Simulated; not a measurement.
# How LiH expands on heating

LiH (space group Fm3̄m, No. 225), with a = 4.007 Å. Computed with PBE phonons in the quasi-harmonic approximation.

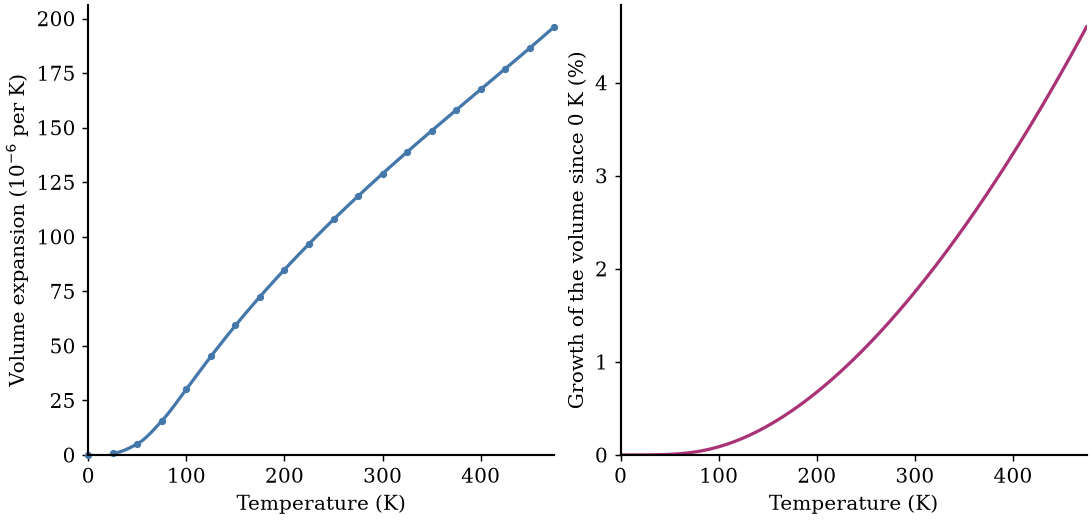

At 300 K the volume grows by 129.0 × 10⁻⁶ per kelvin, which is 43.0 × 10⁻⁶ for a length. From 0 to 475 K the volume grows by 4.60 % in all. The quasi-harmonic approximation behind this lets the phonons depend on the volume and on nothing else, which fails near melting.

Measured cost of this study's runs, whether or not they are used above (unnamed code, PBE, LiH, 2 atoms, k-mesh 12×12×12), all on 4 threads of Intel Xeon 6975P-C (Granite Rapids), shared host:

| run | cutoff | q-mesh | wall time |
| --- | --- | --- | --- |
| cell relaxation | 420 eV | – | 1.8 s |
| DFPT phonons and thermal expansion | 487.2 eV | 4×4×4 | 2.3 min |
